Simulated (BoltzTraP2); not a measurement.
# AgCl: the thermopower peaks and the band gap

AgCl (space group P2₁/m, No. 11), with a = 3.530 Å, b = 4.011 Å, c = 5.243 Å and β = 100.7°. Bands from the unnamed code with PBEsol, interpolated and summed by BoltzTraP2 with a constant relaxation time.

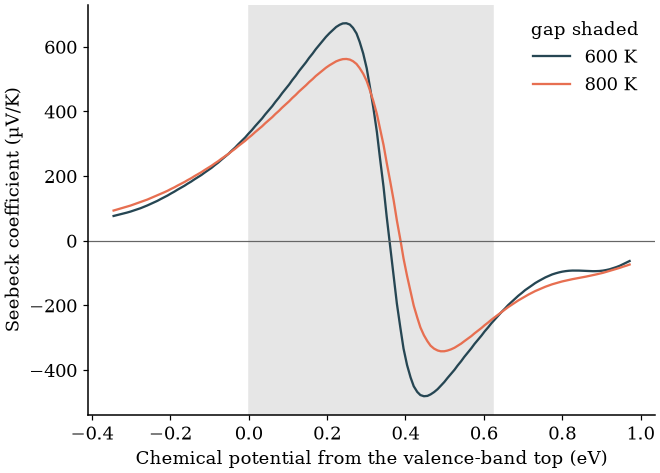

At 600 K S reaches 673 µV/K on the hole side of the gap and −481 µV/K on the electron side. It passes through zero at 0.36 eV, where the parts of holes and electrons cancel. The rule of Goldsmid and Sharp, E_g ≈ 2e|S|T at the largest |S|, gives 0.81 eV; the gap of these bands is 0.62 eV. The rule is rough where one side conducts better than the other, as here. PBEsol tends to make gaps too small, and the peaks with them. Spin–orbit coupling is left out; it would split the bands at the edges, which can change the curves for holes most. AgCl normally takes another structure (Fm3̄m).

Values given without a source come from calculations.

Measured cost of this study's runs, whether or not they are used above (PBEsol, AgCl, 4 atoms), all on 2 threads of Intel Xeon Platinum 8375C at 2.90GHz (Ice Lake), shared host:

| program | run | k-mesh | cutoff | dense mesh | wall time |
| --- | --- | --- | --- | --- | --- |
| unnamed code | relaxation of atoms | 8×8×6 | 420 eV | – | 32 s |
| unnamed code | SCF, dense-mesh levels and bands, from a saved state | 8×8×6 | 420 eV | 12×12×8 | 15 s |
| BoltzTraP2 | BoltzTraP2 interpolation and integration | – | – | 12×12×8 | 6 s |
